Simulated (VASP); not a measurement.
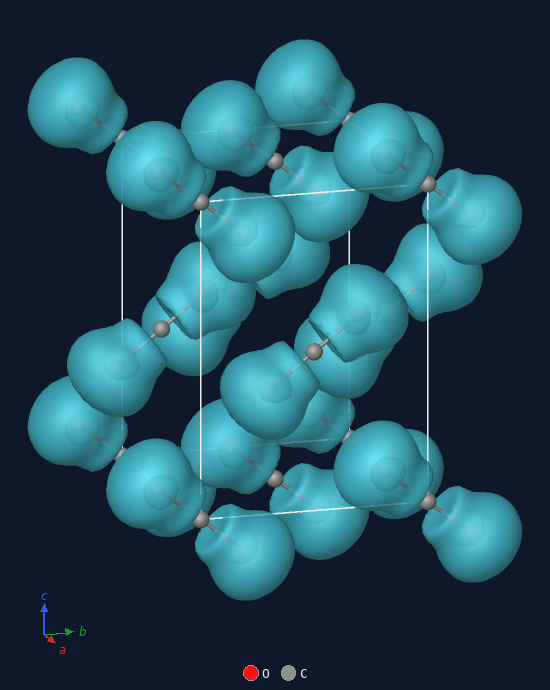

CO$_{2}$. Isosurface of the electron localisation function at 0.7 (cyan), seen slightly off an axis. Only the valence region is drawn (cores and ρ < 0.01 e/Å³ removed). Sticks mark near contacts.

Space group Cmce; a structure from a database of computed crystals, not necessarily the ambient phase; not relaxed (largest force 0.4 eV/Å); computed pressure about 3 GPa in this cell.

Level of theory: VASP Kohn-Sham DFT of a periodic cell, PBE, VASP PAW PBE potentials, gw, light (VASP).

Core electrons are frozen (PAW), and the valence fields are smoothed inside the atomic spheres.

```
O C
1.0
     5.27182    0.00000    0.00000
     0.00000    4.77476    0.00000
     0.00000    0.00000    6.58717
O C
8 4
Cartesian
  0.0000 3.3112 4.0061
  2.6359 0.9239 4.0061
  0.0000 1.4635 2.5811
  2.6359 3.8509 2.5811
  0.0000 3.8509 0.7125
  2.6359 1.4635 0.7125
  0.0000 0.9239 5.8747
  2.6359 3.3112 5.8747
  0.0000 2.3874 3.2936
  2.6359 0.0000 3.2936
  0.0000 0.0000 0.0000
  2.6359 2.3874 0.0000
```

Question: Where are the electrons localised?

Answer: At this value the surface marks out eight regions on O in which the atom's valence shell and bonds are merged, counted in one cell of 12 atoms. Regions shared between cells count once.

Values along the shortest contacts:
C–O (1.17 Å): the ELF peaks at about 0.85 between the atoms (inside overlapping PAW spheres, so only a guide); a multiple bond.

Time and hardware: the PBE single point behind this (6 atoms in its input) took 98 s on one MPI rank of AMD EPYC 9R14 (Zen 4). Launch command: `mpirun -np 1 vasp_std > vasp.out`. The host was shared with other jobs, which can slow a run.
